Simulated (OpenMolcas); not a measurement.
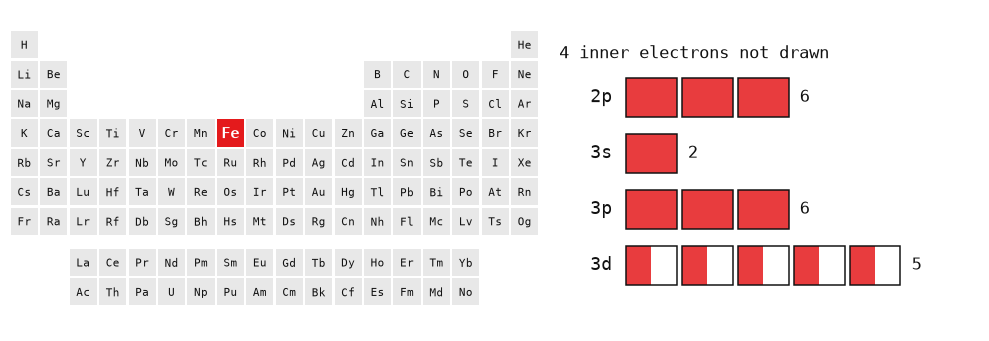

Left, the place of iron in the periodic table; right, the outer shells of the leading configuration of the lowest level: a box for each of the 2l + 1 orbitals, shaded by the share of the shell that is filled, with the electron count at the right.

## Multiconfigurational calculation: Fe³⁺ (part 1 of 2)

System: Fe³⁺, among 6 point charges of −2 e at 1.83 Å, trigonal antiprism (D3d), axial distortion 0.98, whose field is part of the energies.
Method: state-averaged CASSCF, active space 5 electrons in the shell 3d, basis ANO-RCC-VDZP, DKH2 scalar Hamiltonian, spin-orbit coupling by RASSI with atomic mean-field integrals (OpenMolcas).

### Input
```
&GATEWAY
Coord
1

Fe 0.0 0.0 0.0
Basis=ANO-RCC-VDZP
Group=XYZ
NoMove
AngMom=0.0 0.0 0.0
AMFI
XField
3 Angstrom 0
0.000000 1.473730 1.084905 -2.000000
1.276288 -0.736865 1.084905 -2.000000
1.276288 0.736865 -1.084905 -2.000000
&SEWARD
&RASSCF
FileOrb=start.orb
Symmetry=1
Spin=6
nActEl=5 0 0
Inactive=3 6
Ras2=5 0
CIRoot=1 1 1
SDav=1
CIMx=300
Iter=120 100
PrWF=0.3
OrbListing=Nothing
MaxOrb=0
>>> COPY $Project.JobIph JOB001
&RASSCF
FileOrb=start.orb
Symmetry=1
Spin=4
nActEl=5 0 0
Inactive=3 6
Ras2=5 0
CIRoot=24 24 1
SDav=24
CIMx=300
Iter=120 100
PrWF=0.3
OrbListing=Nothing
MaxOrb=0
>>> COPY $Project.JobIph JOB002
&RASSCF
FileOrb=start.orb
Symmetry=1
Spin=2
nActEl=5 0 0
Inactive=3 6
Ras2=5 0
CIRoot=75 75 1
SDav=75
CIMx=300
Iter=120 100
PrWF=0.3
OrbListing=Nothing
MaxOrb=0
>>> COPY $Project.JobIph JOB003
&RASSI
NrOfJobIphs=3 1 24 75
1
1 2 3 4 5 6 7 8 9 10 11 12 13 14 15 16 17 18 19 20 21 22 23 24
1 2 3 4 5 6 7 8 9 10 11 12 13 14 15 16 17 18 19 20 21 22 23 24 25 26 27
28 29 30 31 32 33 34 35 36 37 38 39 40 41 42 43 44 45 46 47 48 49 50 51
52 53 54 55 56 57 58 59 60 61 62 63 64 65 66 67 68 69 70 71 72 73 74 75
IphNames
JOB001
JOB002
JOB003
EJob
SpinOrbit
DIPRint=1.0
SOCoupling=1000.0
Subsets=2
Property=9
'ANGMOM' 1 'ANGMOM' 2 'ANGMOM' 3 'MLTPL  1' 1 'MLTPL  1' 2 'MLTPL  1' 3
'AMFI' 1 'AMFI' 2 'AMFI' 3
SOProperty=3
'ANGMOM' 1 'ANGMOM' 2 'ANGMOM' 3
```

The file start.orb holds starting orbitals from an earlier step. A driver script formed the levels outside the program, from RASSI's spin-orbit matrix and the active-space energies, averaged over the components of each term or state.

Hardware: 1 thread of Intel Xeon @ 2.90GHz (Ice Lake), 10 GiB of memory available, shared host.

Run as:
```bash
OMP_NUM_THREADS=1 MOLCAS_MEM=1689 MOLCAS_PROJECT=a pymolcas a.inp > a.log  # once for each step of the input, in one work folder
```

### Output (extracts)
```
--- SEWARD ---
Basis set label: FE.ANO-RCC...5S4P2D1F.

      Electronic valence basis set:
      ------------------
      Associated Effective Charge  26.000000 au
      Associated Actual Charge     26.000000 au
      Nuclear Model: Point charge

      Shell  nPrim  nBasis  Cartesian Spherical Contaminant
         s      21       5        X
         p      15       4        X
         d      10       2                 X
         f       6       1                 X
                  Relativistic Douglas-Kroll-Hess integrals:
                    - DKH order of Hamiltonian: 2
                    - DKH order of Properties : 0
                  Atomic mean-field integrals
--- RASSCF ---
Wave function specifications:
      -----------------------------

      Number of closed shell electrons          18
      Number of electrons in active shells       5
      Max number of holes in RAS1 space          0
      Max nr of electrons in RAS3 space          0
      Number of inactive orbitals                9
      Number of active orbitals                  5
      Number of secondary orbitals              20
      Spin quantum number                      2.5
      State symmetry                             1
Orbital specifications:
      -----------------------

      Symmetry species                           1   2
                                                ag  au
      Frozen orbitals                            0   0
      Inactive orbitals                          3   6
      Active orbitals                            5   0
      RAS1 orbitals                              0   0
      RAS2 orbitals                              5   0
      RAS3 orbitals                              0   0
      Secondary orbitals                         7  13
      Deleted orbitals                           0   0
      Number of basis functions                 15  19
      Number of CSFs                             1
      Number of root(s) required                 1
      Iter CI   SX   CI       RASSCF       Energy    max ROT     max BLB   max BLB  Level Ln srch  Step   QN
          iter iter root      energy       change     param      element    value   shift minimum  type update
 Nr of preliminary CI iterations:   1
      Total energies have been shifted. Add                -1000.00 au
        1   1    8    1  -279.62137821    0.00E+00   1.65E-01*   6  12 2 -3.86E-01*  0.35   0.00    SX    NO
        2   1    8    1  -279.87453658   -2.53E-01* -2.51E-02    5  11 2  2.26E-01*  0.68   0.00    SX    NO
        3   1    7    1  -279.89185788   -1.73E-02* -1.18E-02    7  14 1  2.32E-02*  0.60   0.00    SX    NO
        4   1    7    1  -279.89292262   -1.06E-03* -1.63E-03    5  11 2  1.53E-02*  0.62   0.00    SX    NO
        5   1    6    1  -279.89300510   -8.25E-05*  7.61E-04    7  14 1  1.78E-03*  0.61   0.89    QN   YES
        6   1    6    1  -279.89301181   -6.71E-06* -6.45E-04    7  14 1  3.15E-04*  0.62   1.22    QN   YES
        7   1    5    1  -279.89301228   -4.62E-07* -4.67E-04    6  10 1 -1.31E-04*  0.62   1.20    QN   YES
        8   1    5    1  -279.89301236   -8.81E-08* -4.54E-04    6  10 1 -6.93E-05   0.62   1.97    LS   YES
        9   1    5    1  -279.89301239   -2.83E-08* -1.22E-04    7  14 1 -8.71E-05   0.62   1.00    QN   YES
       10   1    5    1  -279.89301242   -2.39E-08* -6.64E-05    7  14 1 -2.69E-05   0.62   1.50    QN   YES
       11   1    4    1  -279.89301242   -3.31E-09  -7.19E-06    6   9 1 -5.04E-06   0.62   1.03    QN   YES
      Convergence after 11 iterations
       12   1    4    1  -279.89301242   -5.57E-11  -7.19E-06    6   9 1 -1.93E-06   0.62   1.03    QN   YES
      Natural orbitals and occupation numbers for root  1
      sym 1:   1.000000   1.000000   1.000000   1.000000   1.000000
::    RASSCF root number  1 Total energy:  -1279.89301242
--- RASSCF ---
Wave function specifications:
      -----------------------------

      Number of closed shell electrons          18
      Number of electrons in active shells       5
      Max number of holes in RAS1 space          0
      Max nr of electrons in RAS3 space          0
      Number of inactive orbitals                9
      Number of active orbitals                  5
      Number of secondary orbitals              20
      Spin quantum number                      1.5
      State symmetry                             1
Orbital specifications:
      -----------------------

      Symmetry species                           1   2
                                                ag  au
      Frozen orbitals                            0   0
      Inactive orbitals                          3   6
      Active orbitals                            5   0
      RAS1 orbitals                              0   0
      RAS2 orbitals                              5   0
      RAS3 orbitals                              0   0
      Secondary orbitals                         7  13
      Deleted orbitals                           0   0
      Number of basis functions                 15  19
      Number of CSFs                            24
      Number of root(s) required                24
      Iter CI   SX   CI       RASSCF       Energy    max ROT     max BLB   max BLB  Level Ln srch  Step   QN
          iter iter root      energy       change     param      element    value   shift minimum  type update
 Nr of preliminary CI iterations:   1
      Total energies have been shifted. Add                -1000.00 au
        1   1    6    0  -279.67673893    0.00E+00   1.31E-02    7  14 1 -2.37E-02*  0.61   0.00    SX    NO
        2   1    6    0  -279.67819857   -1.46E-03* -1.64E-03    6  12 2 -1.83E-02*  0.59   0.00    SX    NO
        3   1    6    0  -279.67831569   -1.17E-04*  1.11E-03    6  13 1 -1.98E-03*  0.59   0.00    SX    NO
        4   1    6    0  -279.67832578   -1.01E-05* -4.12E-04    6  12 2 -1.48E-03*  0.59   0.00    SX    NO
        5   1    6    0  -279.67832677   -9.92E-07* -4.92E-04    6  13 1 -1.81E-04*  0.59   1.15    QN   YES
        6   1    5    0  -279.67832698   -2.14E-07*  6.88E-04    6  10 1 -1.16E-04*  0.59   1.50    QN   YES
        7   1    5    0  -279.67832712   -1.34E-07*  1.52E-03    5  10 2  1.33E-04*  0.59   2.39    QN   YES
        8   1    6    0  -279.67832731   -1.94E-07* -9.43E-04    6  13 1  1.21E-04*  0.59   1.52    QN   YES
        9   1    5    0  -279.67832739   -7.91E-08* -2.03E-04    6  13 1  7.12E-05   0.59   1.39    QN   YES
       10   1    4    0  -279.67832741   -1.54E-08*  4.63E-05    6  13 1  1.47E-05   0.59   1.17    QN   YES
       11   1    4    0  -279.67832741   -8.28E-10  -1.61E-05    6   9 1 -3.12E-06   0.59   1.13    QN   YES
      Convergence after 11 iterations
       12   1    4    0  -279.67832741   -3.64E-11  -1.61E-05    6   9 1 -1.12E-06   0.59   1.13    QN   YES
      Natural orbitals and occupation numbers for root  1
      sym 1:   0.583725   0.583722   1.000000   1.416278   1.416275
      Natural orbitals and occupation numbers for root  2
      sym 1:   0.783387   0.380850   1.595045   1.216613   1.024105
      Natural orbitals and occupation numbers for root  3
      sym 1:   0.392003   0.772223   1.008835   1.228653   1.598287
::    RASSCF root number  1 Total energy:  -1279.73623956
::    RASSCF root number  2 Total energy:  -1279.73583237
::    RASSCF root number  3 Total energy:  -1279.73583237
::    RASSCF root number  4 Total energy:  -1279.72697375
::    RASSCF root number  5 Total energy:  -1279.72622336
::    RASSCF root number  6 Total energy:  -1279.72622336
::    RASSCF root number  7 Total energy:  -1279.72369684
::    RASSCF root number  8 Total energy:  -1279.72369684
::    RASSCF root number  9 Total energy:  -1279.72286268
::    RASSCF root number 10 Total energy:  -1279.68803051
::    RASSCF root number 11 Total energy:  -1279.68803050
::    RASSCF root number 12 Total energy:  -1279.68736086
::    RASSCF root number 13 Total energy:  -1279.68618270
::    RASSCF root number 14 Total energy:  -1279.68522613
::    RASSCF root number 15 Total energy:  -1279.68522611
::    RASSCF root number 16 Total energy:  -1279.68041609
::    RASSCF root number 17 Total energy:  -1279.68041608
::    RASSCF root number 18 Total energy:  -1279.61143875
::    RASSCF root number 19 Total energy:  -1279.61143874
::    RASSCF root number 20 Total energy:  -1279.61033709
::    RASSCF root number 21 Total energy:  -1279.60332852
::    RASSCF root number 22 Total energy:  -1279.60175391
::    RASSCF root number 23 Total energy:  -1279.60175390
::    RASSCF root number 24 Total energy:  -1279.60133674
--- RASSCF ---
Wave function specifications:
      -----------------------------

      Number of closed shell electrons          18
      Number of electrons in active shells       5
      Max number of holes in RAS1 space          0
      Max nr of electrons in RAS3 space          0
      Number of inactive orbitals                9
      Number of active orbitals                  5
      Number of secondary orbitals              20
      Spin quantum number                      0.5
      State symmetry                             1
Orbital specifications:
      -----------------------

      Symmetry species                           1   2
                                                ag  au
      Frozen orbitals                            0   0
      Inactive orbitals                          3   6
      Active orbitals                            5   0
      RAS1 orbitals                              0   0
      RAS2 orbitals                              5   0
      RAS3 orbitals                              0   0
      Secondary orbitals                         7  13
      Deleted orbitals                           0   0
      Number of basis functions                 15  19
      Number of CSFs                            75
      Number of root(s) required                75
      Iter CI   SX   CI       RASSCF       Energy    max ROT     max BLB   max BLB  Level Ln srch  Step   QN
          iter iter root      energy       change     param      element    value   shift minimum  type update
 Nr of preliminary CI iterations:   1
      Total energies have been shifted. Add                -1000.00 au
        1   1    7    0  -279.55047443    0.00E+00   6.94E-03    5  12 1 -1.34E-02*  0.59   0.00    SX    NO
        2   1    7    0  -279.55100400   -5.30E-04*  1.01E-03    6  12 2 -1.13E-02*  0.58   0.00    SX    NO
        3   1    7    0  -279.55104813   -4.41E-05* -6.74E-04    8  15 1 -1.05E-03*  0.58   0.00    SX    NO
        4   1    6    0  -279.55105261   -4.49E-06* -6.54E-04    6  12 2 -9.52E-04*  0.58   0.00    SX    NO
        5   1    6    0  -279.55105374   -1.13E-06* -2.54E-03    6  10 1 -2.37E-04*  0.58   2.32    QN   YES
        6   1    6    0  -279.55105640   -2.67E-06* -8.78E-03    4  11 2  1.24E-03*  0.58   2.50    QN   YES
        7   1    7    0  -279.55106426   -7.86E-06* -4.19E-02    4  11 2  3.49E-03*  0.58   2.50    QN   YES
        8   1    7    0  -279.55109746   -3.32E-05* -5.60E-02    5  10 2  9.68E-03*  0.57   1.21    QN   YES
        9   1    7    0  -279.55106046    3.70E-05*  1.67E-03    5  10 2  1.20E-02*  0.55   0.42    SX   YES
       10   1    7    0  -279.55117413   -1.14E-04*  1.71E-03    5  10 2  6.37E-03*  0.55   2.03    LS   YES
       11   1    7    0  -279.55121347   -3.93E-05* -1.25E-02    3  12 2  8.58E-04*  0.55   1.01    QN   YES
       12   1    6    0  -279.55121775   -4.28E-06* -2.70E-03    6  12 2  6.62E-04*  0.56   0.77    QN   YES
       13   1    6    0  -279.55121850   -7.45E-07* -5.80E-04    6  12 2  2.16E-04*  0.56   1.30    QN   YES
       14   1    5    0  -279.55121856   -6.18E-08* -8.96E-05    6   9 1 -1.57E-05   0.55   1.05    QN   YES
       15   1    4    0  -279.55121856   -1.97E-09  -3.44E-05    6   9 1 -5.94E-06   0.55   1.36    QN   YES
      Convergence after 15 iterations
       16   1    4    0  -279.55121856   -2.62E-10  -3.44E-05    4  11 2 -3.32E-06   0.55   1.36    QN   YES
      Natural orbitals and occupation numbers for root  1
      sym 1:   0.271060   0.271251   1.001188   1.728288   1.728212
      Natural orbitals and occupation numbers for root  2
      sym 1:   0.248449   0.306249   1.704590   1.718577   1.022136
      Natural orbitals and occupation numbers for root  3
      sym 1:   0.262634   1.722832   0.290924   1.023287   1.700323
::    RASSCF root number  1 Total energy:  -1279.66724600
::    RASSCF root number  2 Total energy:  -1279.66722723
::    RASSCF root number  3 Total energy:  -1279.66722700
::    RASSCF root number  4 Total energy:  -1279.66152472
::    RASSCF root number  5 Total energy:  -1279.65842521
::    RASSCF root number  6 Total energy:  -1279.65840369
::    RASSCF root number  7 Total energy:  -1279.65840349
::    RASSCF root number  8 Total energy:  -1279.65733456
::    RASSCF root number  9 Total energy:  -1279.65732675
::    RASSCF root number 10 Total energy:  -1279.65732673
::    RASSCF root number 11 Total energy:  -1279.65459776
::    RASSCF root number 12 Total energy:  -1279.65459768
::    RASSCF root number 13 Total energy:  -1279.65016736
::    RASSCF root number 14 Total energy:  -1279.63345461
::    RASSCF root number 15 Total energy:  -1279.63345433
::    RASSCF root number 16 Total energy:  -1279.63289659
::    RASSCF root number 17 Total energy:  -1279.62731350
::    RASSCF root number 18 Total energy:  -1279.62731333
::    RASSCF root number 19 Total energy:  -1279.61743877
::    RASSCF root number 20 Total energy:  -1279.61730184
::    RASSCF root number 21 Total energy:  -1279.61730172
::    RASSCF root number 22 Total energy:  -1279.60838950
::    RASSCF root number 23 Total energy:  -1279.60838904
::    RASSCF root number 24 Total energy:  -1279.60740937
::    RASSCF root number 25 Total energy:  -1279.60729950
::    RASSCF root number 26 Total energy:  -1279.60012561
::    RASSCF root number 27 Total energy:  -1279.59997815
::    RASSCF root number 28 Total energy:  -1279.59997767
::    RASSCF root number 29 Total energy:  -1279.59558597
::    RASSCF root number 30 Total energy:  -1279.59558596
```

(Continued in part 2.) Outcome of the run: converged.

Time and hardware: the OpenMolcas run behind this needed 30 s (wall time) on one thread of Intel Xeon Platinum 8375C (Ice Lake). The machine was shared with other jobs, which can slow a run.
